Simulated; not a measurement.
# F interstitial in KF: how the atoms around it move

An F interstitial in KF, a crystal with space group Fm3̄m: charge state −1, in a supercell of 55 atoms. The atoms were relaxed with PBEsol.

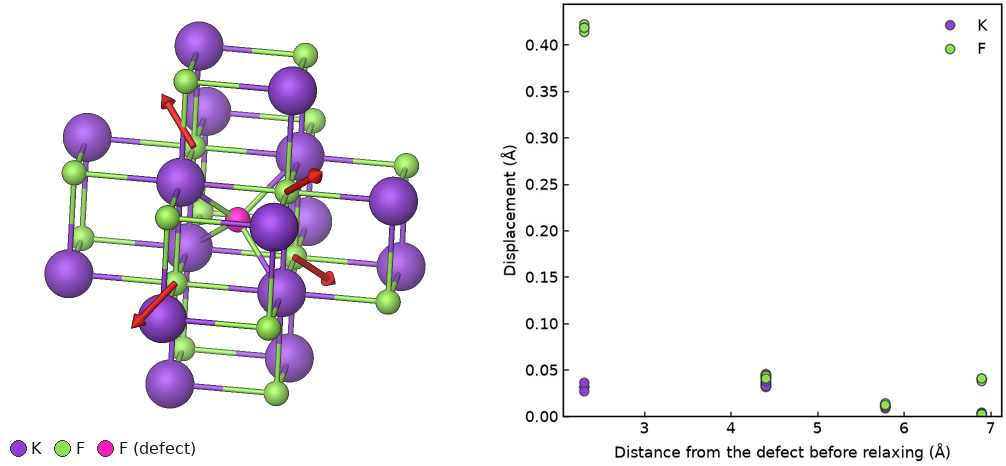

Left: the surroundings of the defect before relaxing, with arrows 4 times as long as the displacements. Right: how far each other atom moves.

The nearest neighbours of the F atom are four F and four K. Their distance from it grows from 2.30 to 2.52 Å on average. They don't all do so alike: afterwards they lie between 2.33 and 2.72 Å away. The largest displacement of another atom is 0.42 Å; beyond 5.6 Å, half the shortest distance between a defect and its periodic image, no atom moves by more than 0.05 Å.

The run (relaxation of atoms, PBEsol, K27F28, 55 atoms, charge -1, k-mesh 1×1×1, cutoff 420 eV) took 58 s on 4 threads of Arm Neoverse V1, shared host.
